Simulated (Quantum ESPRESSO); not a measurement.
# Band structure of HfO₂

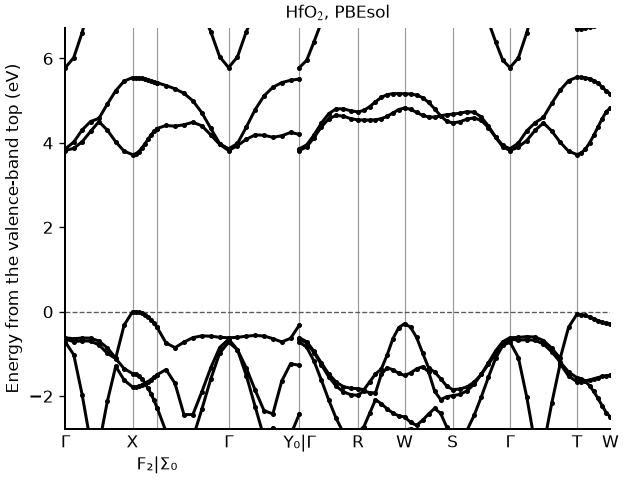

HfO₂ (space group Immm, No. 71), with a = 3.512 Å, b = 3.627 Å and c = 5.023 Å. These bands were taken from a PBEsol calculation by Quantum ESPRESSO (a plane-wave cutoff of 612 eV and 6 × 6 × 6 k-points). Dots are the computed points. Zero is the top of the valence band.

Both band edges lie at X on this path. The gap is 3.72 eV and direct on this path, to within 0.01 eV. Another minimum, at T, lies only 3 meV higher. Gaps from PBEsol tend to fall short of measured ones, often by a third or more. The run leaves out spin–orbit coupling, which for Hf splits and shifts bands noticeably. HfO₂ normally takes another structure (P2₁/c).

The run (Quantum ESPRESSO's pw.x, bands at fixed density, PBEsol, HfO2, 3 atoms, cutoff 45 Ry) took 4.9 s on 4 MPI ranks of Arm Neoverse V1, shared host. The earlier runs whose files it reads are not counted.

[This study's Quantum ESPRESSO runs used version 7.5.]
